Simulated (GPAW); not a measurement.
# What local fields do to AlP

AlP (space group F4̄3m, No. 216); a = 5.451 Å. The run used PBE in GPAW, with local fields in the random-phase approximation (RPA), on a mesh of 16 × 16 × 16 k-points, with Lorentzian lines of 0.30 eV full width, widened afterwards by a Gaussian of 0.30 eV to dampen the ripples of the k-mesh.

An outer field makes the electrons answer unevenly within the cell, and that unevenness acts back on them. Leaving it out gives the dashed curve.

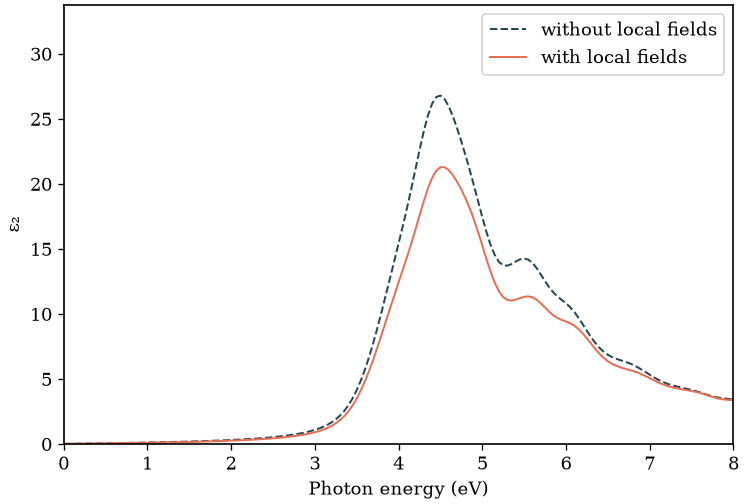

Local fields take the electrons' dielectric constant ε∞ from 8.64 to 7.60, a change of −12.0 %. Over the range shown they shrink the area under ε₂ by 15 %. The tallest peak of ε₂ stays near 4.5 eV while its height goes from 26.8 to 21.3.

Weak waves in the curves can still stem from the k-mesh. Excitons are missing, so measured absorption is stronger near its onset. The smallest gap of all, 1.57 eV on the mesh, is indirect; the weak absorption that sets in there needs phonons and is missing here. PBE as a rule gives too small gaps, so direct absorption probably starts at a higher energy in the real crystal.

Values given without a source come from calculations.

Wall times in the study that this comes from, which may hold more runs than are used here (GPAW, PBE, AlP, 2 atoms, cutoff 450 eV), all on 1 thread of Arm Neoverse V2, shared host:

| run | k-mesh | local-field cutoff | wall time |
| --- | --- | --- | --- |
| SCF | 7×7×7 | – | 2.8 s |
| states at fixed density | 16×16×16 | – | 48 s |
| dielectric function | 16×16×16 | 50 eV | 5.9 s |

Each time is that of one step. Some steps read the files of earlier runs, which need not all be listed here.
